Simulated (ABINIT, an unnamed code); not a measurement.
# Converging GW for ZnGa2S4 (P-42m) in ABINIT

What does each rung of G0W0 on ZnGa2S4 (P-42m) cost, and what does it buy?

Method: LDA and many-body steps on it, plane waves, in ABINIT 10.8.3.

### 1. The structure

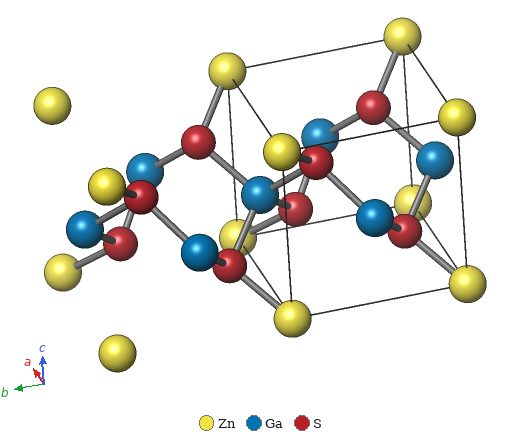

The cell as given, from a free direction (zinc yellow, gallium blue, sulfur red). 1×2×1 cells are drawn. Bonds to atoms that aren't drawn are left out. Some periodic images of atoms are drawn too.

As a file:

```cif
data_structure
_symmetry_space_group_name_H-M 'P 1'
_symmetry_Int_Tables_number 1
_cell_length_a 5.1945
_cell_length_b 5.1945
_cell_length_c 5.3687
_cell_angle_alpha 90.000
_cell_angle_beta 90.000
_cell_angle_gamma 90.000
_cell_volume 144.86
loop_
_atom_site_label
_atom_site_type_symbol
_atom_site_fract_x
_atom_site_fract_y
_atom_site_fract_z
_atom_site_occupancy
Zn1 Zn 0.00000 0.00000 0.00000 1
Ga2 Ga 0.00000 0.50000 0.50000 1
Ga3 Ga 0.50000 0.00000 0.50000 1
S4 S 0.73767 0.73767 0.24476 1
S5 S 0.26233 0.26233 0.24476 1
S6 S 0.26233 0.73767 0.75524 1
S7 S 0.73767 0.26233 0.75524 1
```

The cell and positions are those that the Materials Project relaxed with its own functionals (PBE, PBE+U or r2SCAN), kept fixed.

### 2. Empty states on the mesh, 2×2×2 mesh, 407 bands

This step: ABINIT 10.8.3; DFT, LDA, plane waves, norm-conserving pseudopotentials.

The sums over transitions need many empty states on a uniform mesh; this step solves for them.

Contents of run.abi:

```
acell 3*1.0 Angstrom
rprim 
  5.194523920000 0.000000000000 0.000000000000
  0.000000000000 5.194523920000 0.000000000000
  0.000000000000 0.000000000000 5.368694140000
ntypat 3
znucl 30 31 16
natom 7
typat 1 2 2 3 3 3 3
xred 
  0.000000000000 0.000000000000 0.000000000000
  0.000000000000 0.500000000000 0.500000000000
  0.500000000000 0.000000000000 0.500000000000
  0.737674620000 0.737674620000 0.244756070000
  0.262325380000 0.262325380000 0.244756070000
  0.262325380000 0.737674620000 0.755243930000
  0.737674620000 0.262325380000 0.755243930000
pp_dirpath "pseudos"
pseudos "Zn.upf, Ga.upf, S.upf"
ecut 45
ngkpt 2 2 2
nshiftk 1
shiftk 0 0 0
kptopt 1
chksymbreak 0
iscf -2
irdden 1
istwfk *1
nband 407
nbdbuf 36
tolwfr 1e-09
nstep 60
prtvol 0
indata_prefix "in"
outdata_prefix "out"
tmpdata_prefix "tmp"
```

Run with:

```console
> OMP_NUM_THREADS=1 mpirun -n 4 abinit run.abi > log
```

Numbers of over 12 decimals in the logs are rounded to 6 here.

Output:

```text
.Version 10.8.3 of ABINIT. v10.8.2 released Aug 2026.

 Symmetries : space group P-4 2 m (#111); Bravais tP (primitive tetrag.)
[... echo of the input left out ...]
== DATASET  1 ==================================================================
-   mpi_nproc: 4, omp_nthreads: 1 (-1 if OMP is not activated)

--- !DatasetInfo
iteration_state: {dtset: 1, }
dimensions: {natom: 7, nkpt: 6, mband: 407, nsppol: 1, nspinor: 1, nspden: 1, mpw: 14128, }
cutoff_energies: {ecut:  45.0, pawecutdg:  -1.0, }
[...]
3.57518    3.59624    3.60123    3.64124    3.64681    3.64682    3.64862    3.65527
   3.65528    3.66480    3.67449    3.67457    3.68940    3.68963    3.70035    3.70204
   3.70229    3.70626    3.70688    3.71120    3.73589    3.74326    3.74815
 prteigrs : prtvol=0 or 1, do not print more k-points.

== END DATASET(S) ==============================================================
================================================================================

 -outvars: echo values of variables after computation  --------
            nband         407
             nkpt           6
          spgroup         111
 [... the other variables as echoed above ...]

 Calculation completed.
```

Elapsed: 11 min, on 4 MPI ranks of Arm Neoverse V2, shared host; peak memory 1 GiB.

This step gave:

* gap: 1.823 eV
* k of the valence top: 0, 0, 0
* k of the conduction bottom: 0, 0, 0
* least direct gap: 1.823 eV
* k points computed: 6
* lowest point of the top converged band, above the valence top: 90.9356 eV

On this mesh the gap is 1.823 eV.

The density comes from a self-consistent run that is not shown.

### 3. Screening, 2×2×2 mesh, 84 bands, screening to 76.2 eV

The RPA dielectric matrix is built and inverted for each q.

This step: RPA screening on LDA, plane waves, norm-conserving pseudopotentials.

run.abi, as its differences from that of step 2:

```diff
@@ -25,10 +25,11 @@
 chksymbreak 0
-iscf -2
-irdden 1
 istwfk *1
-nband 407
-nbdbuf 36
-tolwfr 1e-09
-nstep 60
-prtvol 0
+occopt 1
+irdwfk 1
+optdriver 3
+nband 84
+ecuteps 2.8
+inclvkb 2
+awtr 1
+symchi 1
 indata_prefix "in"
```

Output:

```text
.Version 10.8.3 of ABINIT. v10.8.2 released Aug 2026.

 Symmetries : space group P-4 2 m (#111); Bravais tP (primitive tetrag.)
[... echo of the input left out ...]
== DATASET  1 ==================================================================
-   mpi_nproc: 4, omp_nthreads: 1 (-1 if OMP is not activated)

--- !DatasetInfo
iteration_state: {dtset: 1, }
dimensions: {natom: 7, nkpt: 6, mband: 84, nsppol: 1, nspinor: 1, nspden: 1, mpw: 14128, }
cutoff_energies: {ecut:  45.0, pawecutdg:  -1.0, }
electrons: {nelect:   8.60000000E+01, charge:   0.00000000E+00, occopt:   1.00000000E+00, tsmear:   1.00000000E-02, }

 SCREENING: Calculation of the susceptibility and dielectric matrices

 Based on a program developped by R.W. Godby, V. Olevano, G. Onida, and L. Reining.
 Incorporated in ABINIT by V. Olevano, G.-M. Rignanese, and M. Torrent.
.Using double precision arithmetic ; gwpc =  8

[... cell and pseudopotentials left out ...]
--------------------------------------------------------------------------------

 ==== K-mesh for the wavefunctions ====
 Number of points in the irreducible wedge :     6
[... list of points left out ...]
 Together with  8 symmetry operations and time-reversal symmetry
 yields     8 points in the full Brillouin Zone.

 ==== Q-mesh for the screening function ====
 Number of points in the irreducible wedge :     6
[... list of points left out ...]
 Together with  8 symmetry operations and time-reversal symmetry
 yields     8 points in the full Brillouin Zone.

 setmesh: FFT mesh size selected  =    40x   40x   40
          total number of points  =        64000

 vcoul_init : cutoff-mode = AUXILIARY_FUNCTION
 q-points for optical limit:   1
     1)      0.000010    0.000020    0.000030

- screening: taking advantage of time-reversal symmetry
- Maximum band index for partially occupied states nbvw = 43
- Remaining bands to be divided among processors   nbcw = 41
- Number of bands treated by each node ~10

 Number of electrons calculated from density =   86.0000; Expected =   86.0000
 average of density, n =  0.087971
 r_s =    1.3948
 omega_plasma =   28.6106 [eV]

 calculating chi0 at frequencies [eV] :
  1    0.000000E+00    0.000000E+00
  2    0.000000E+00    2.861057E+01

--------------------------------------------------------------------------------
  q-point number  1        q = ( 0.000000, 0.000000, 0.000000) [r.l.u.]
--------------------------------------------------------------------------------
[... chi0 elements left out ...]
 For q-point:  0.000010 0.000020 0.000030
  dielectric constant =   9.4132
  dielectric constant without local fields =  10.7186

  Average fulfillment of the sum rule on Im[epsilon] for q-point    1 :     21.21  [%]
[... wings left out ...]
  q-point number  2        q = ( 0.500000, 0.000000, 0.000000) [r.l.u.]
--------------------------------------------------------------------------------
[... chi0 elements left out ...]
  Average fulfillment of the sum rule on Im[epsilon] for q-point    2 :     26.39  [%]

 [... 4 further q-points ...]
```

Wall time 50 s (4 MPI ranks); peak memory 2.2 GiB; 3.3 min of CPU time.

Numbers from this step:

```yaml
eps_infinity_with_local_fields_on_this_mesh_along_the_program_s_q_direction: 9.413
the_same_without_local_fields: 10.72
plasma_frequency: 28.61 eV
plane_waves_in_the_screening_matrix: 219
```

Local fields lower ε∞ by 12 %. On a Γ-centred mesh this coarse the value itself is usually too large, while a short band sum pulls it down.

### 4. 84 bands, 76.2 eV

The self-energy is evaluated for the states that the input lists, and the levels follow from it, in one-shot runs by the linearised quasiparticle equation.

This step: G0W0 on LDA, plane waves, norm-conserving pseudopotentials.

run.abi, as its differences from that of step 3:

```diff
@@ -28,8 +28,15 @@
 irdwfk 1
-optdriver 3
+optdriver 4
 nband 84
+gwcalctyp 0
+ecutsigx 45
+symsigma 1
+nkptgw 1
+kptgw 
+  0.0000000000 0.0000000000 0.0000000000
+bdgw 
+  42 45
 ecuteps 2.8
-inclvkb 2
-awtr 1
-symchi 1
+irdscr 1
+ppmodel 1
 indata_prefix "in"
```

Output:

```text
.Version 10.8.3 of ABINIT. v10.8.2 released Aug 2026.

 Symmetries : space group P-4 2 m (#111); Bravais tP (primitive tetrag.)
[... echo of the input left out ...]
== DATASET  1 ==================================================================
-   mpi_nproc: 4, omp_nthreads: 1 (-1 if OMP is not activated)

--- !DatasetInfo
iteration_state: {dtset: 1, }
dimensions: {natom: 7, nkpt: 6, mband: 84, nsppol: 1, nspinor: 1, nspden: 1, mpw: 14128, }
cutoff_energies: {ecut:  45.0, pawecutdg:  -1.0, }
electrons: {nelect:   8.60000000E+01, charge:   0.00000000E+00, occopt:   1.00000000E+00, tsmear:   1.00000000E-02, }

 SIGMA: Calculation of the GW corrections

 Based on a program developped by R.W. Godby, V. Olevano, G. Onida, and L. Reining.
 Incorporated in ABINIT by V. Olevano, G.-M. Rignanese, and M. Torrent.
.Using double precision arithmetic ; gwpc =  8

[... cell and pseudopotentials left out ...]
--------------------------------------------------------------------------------

 ==== K-mesh for the wavefunctions ====
 Number of points in the irreducible wedge :     6
[... list of points left out ...]
 Together with  8 symmetry operations and time-reversal symmetry
 yields     8 points in the full Brillouin Zone.

 ==== Q-mesh for screening function ====
 Number of points in the irreducible wedge :     6
[... list of points left out ...]
 Together with  8 symmetry operations and time-reversal symmetry
 yields     8 points in the full Brillouin Zone.

 vcoul_init : cutoff-mode = AUXILIARY_FUNCTION
 q-points for optical limit:   1
     1)      0.000010    0.000020    0.000030
 setmesh: FFT mesh size selected  =    60x   60x   64
          total number of points  =       230400

 Number of electrons calculated from density =   86.0000; Expected =   86.0000
 average of density, n =  0.087971
 r_s =    1.3948
 omega_plasma =   28.6106 [eV]

 === KS Band Gaps ===
  >>>> For spin  1
   Minimum direct gap =   1.8234 [eV], located at k-point      :   0.0000  0.0000  0.0000
   Fundamental gap    =   1.8234 [eV], Top of valence bands at :   0.0000  0.0000  0.0000
                                       Bottom of conduction at :   0.0000  0.0000  0.0000
 SIGMA fundamental parameters:
 PLASMON POLE MODEL  1
 number of plane-waves for SigmaX                14063
 number of plane-waves for SigmaC and W            219
 number of plane-waves for wavefunctions         14063
 number of bands                                    84
 number of independent spin polarizations            1
 number of spinorial components                      1
 number of k-points in IBZ                           6
 number of q-points in IBZ                           6
 number of symmetry operations                       8
 number of k-points in BZ                            8
 number of q-points in BZ                            8
 number of frequencies for dSigma/dE                 9
 frequency step for dSigma/dE [eV]                0.25
 number of omega for Sigma on real axis              0
 max omega for Sigma on real axis  [eV]           0.00
 zcut for avoiding poles [eV]                     0.10

 EPSILON^-1 parameters (SCR file):
 dimension of the eps^-1 matrix on file            219
 dimension of the eps^-1 matrix used               219
 number of plane-waves for wavefunctions         14063
 number of bands                                    84
 number of q-points in IBZ                           6
 number of frequencies                               2
 number of real frequencies                          1
 number of imag frequencies                          1

 matrix elements of self-energy operator (all in [eV])

 Perturbative Calculation

--- !SelfEnergy_ee
iteration_state: {dtset: 1, }
kpoint     : [   0.000,    0.000,    0.000, ]
spin       : 1
KS_gap     :    1.823
QP_gap     :    3.300
Delta_QP_KS:    1.476
data: !SigmaeeData |
     Band     E0 <VxcDFT>   SigX SigC(E0)      Z dSigC/dE  Sig(E)    E-E0       E
       42   3.400 -14.285 -17.205   2.970   0.786  -0.272 -14.246   0.040   3.439
       43   3.400 -14.285 -17.205   2.970   0.786  -0.272 -14.246   0.040   3.439
       44   5.223 -12.766  -8.089  -2.803   0.809  -0.236 -11.250   1.516   6.739
       45   6.071 -12.598  -8.014  -2.674   0.814  -0.229 -11.044   1.554   7.625

== END DATASET(S) ==============================================================
================================================================================

 -outvars: echo values of variables after computation  --------
           etotal      0.0000000000E+00
            nband          84
             nkpt           6
          spgroup         111
 [... the other variables as echoed above ...]

 Calculation completed.
```

Elapsed: 5.1 s, on 4 MPI ranks; peak memory 1.4 GiB; 20 s of CPU time.

This step gave:

* G0W0 gap on the points computed: 3.3 eV
* starting gap on the mesh: 1.823 eV
* k of the valence top: 0, 0, 0
* k of the conduction bottom: 0, 0, 0
* Z at the valence top: 0.786
* Z at the conduction bottom: 0.809
* least direct G0W0 gap on the computed points: 3.3 eV

The gap on the mesh goes from 1.82 eV to 3.30 eV, a correction of +1.48 eV.

### 5. Screening, 2×2×2 mesh, 177 bands, screening to 141.5 eV

This step: RPA screening on LDA, plane waves, norm-conserving pseudopotentials.

run.abi, as its differences from that of step 4:

```diff
@@ -28,15 +28,8 @@
 irdwfk 1
-optdriver 4
-nband 84
-gwcalctyp 0
-ecutsigx 45
-symsigma 1
-nkptgw 1
-kptgw 
-  0.0000000000 0.0000000000 0.0000000000
-bdgw 
-  42 45
-ecuteps 2.8
-irdscr 1
-ppmodel 1
+optdriver 3
+nband 177
+ecuteps 5.2
+inclvkb 2
+awtr 1
+symchi 1
 indata_prefix "in"
```

Output:

```text
.Version 10.8.3 of ABINIT. v10.8.2 released Aug 2026.

 Symmetries : space group P-4 2 m (#111); Bravais tP (primitive tetrag.)
[... echo of the input left out ...]
== DATASET  1 ==================================================================
-   mpi_nproc: 4, omp_nthreads: 1 (-1 if OMP is not activated)

--- !DatasetInfo
iteration_state: {dtset: 1, }
dimensions: {natom: 7, nkpt: 6, mband: 177, nsppol: 1, nspinor: 1, nspden: 1, mpw: 14128, }
cutoff_energies: {ecut:  45.0, pawecutdg:  -1.0, }
electrons: {nelect:   8.60000000E+01, charge:   0.00000000E+00, occopt:   1.00000000E+00, tsmear:   1.00000000E-02, }

 SCREENING: Calculation of the susceptibility and dielectric matrices

 Based on a program developped by R.W. Godby, V. Olevano, G. Onida, and L. Reining.
 Incorporated in ABINIT by V. Olevano, G.-M. Rignanese, and M. Torrent.
.Using double precision arithmetic ; gwpc =  8

[... cell and pseudopotentials left out ...]
--------------------------------------------------------------------------------

 ==== K-mesh for the wavefunctions ====
 Number of points in the irreducible wedge :     6
[... list of points left out ...]
 Together with  8 symmetry operations and time-reversal symmetry
 yields     8 points in the full Brillouin Zone.

 ==== Q-mesh for the screening function ====
 Number of points in the irreducible wedge :     6
[... list of points left out ...]
 Together with  8 symmetry operations and time-reversal symmetry
 yields     8 points in the full Brillouin Zone.

 setmesh: FFT mesh size selected  =    40x   40x   45
          total number of points  =        72000

 vcoul_init : cutoff-mode = AUXILIARY_FUNCTION
 q-points for optical limit:   1
     1)      0.000010    0.000020    0.000030

- screening: taking advantage of time-reversal symmetry
- Maximum band index for partially occupied states nbvw = 43
- Remaining bands to be divided among processors   nbcw = 134
- Number of bands treated by each node ~33

 Number of electrons calculated from density =   86.0000; Expected =   86.0000
 average of density, n =  0.087971
 r_s =    1.3948
 omega_plasma =   28.6106 [eV]

 calculating chi0 at frequencies [eV] :
  1    0.000000E+00    0.000000E+00
  2    0.000000E+00    2.861057E+01

--------------------------------------------------------------------------------
  q-point number  1        q = ( 0.000000, 0.000000, 0.000000) [r.l.u.]
--------------------------------------------------------------------------------
[... chi0 elements left out ...]
 For q-point:  0.000010 0.000020 0.000030
  dielectric constant =   9.4497
  dielectric constant without local fields =  10.7560

  Average fulfillment of the sum rule on Im[epsilon] for q-point    1 :     35.73  [%]
[... wings left out ...]
  q-point number  2        q = ( 0.500000, 0.000000, 0.000000) [r.l.u.]
--------------------------------------------------------------------------------
[... chi0 elements left out ...]
  Average fulfillment of the sum rule on Im[epsilon] for q-point    2 :     38.55  [%]

 [... 4 further q-points ...]
```

Elapsed: 2.9 min, on 4 MPI ranks; peak memory 3.1 GiB.

This step gave:

```yaml
eps_infinity_with_local_fields_on_this_mesh_along_the_program_s_q_direction: 9.450
the_same_without_local_fields: 10.76
plasma_frequency: 28.61 eV
plane_waves_in_the_screening_matrix: 539
```

[end of part 1 of 2]

[Paths, hosts, dates, memory and timing lines, banners, echoed tables and standing remarks are left out of the program output.]

[Logs are printed without paths, hosts, clocks, repeated set-up lines and the standing remarks that a program may print on its own settings, such as how far it seeks lower states.]

[Runs of the session that timed out or met a known fault of the program may be left out.]

[Hosts, paths, dates, database ids (printed as entryN), source tags and the programs' standing remarks are cut or masked in the printed files.]

[G0W0 gaps are taken among the corrected bands and points alone; a level outside them can change the order at an edge.]

[Where the unnamed code stands beside ABINIT at settings called matched, ABINIT's density can come from a denser mesh and the files from another edition; pairs whose starting gaps differed by over 0.03 eV were left out, so agreement reads better than it is.]
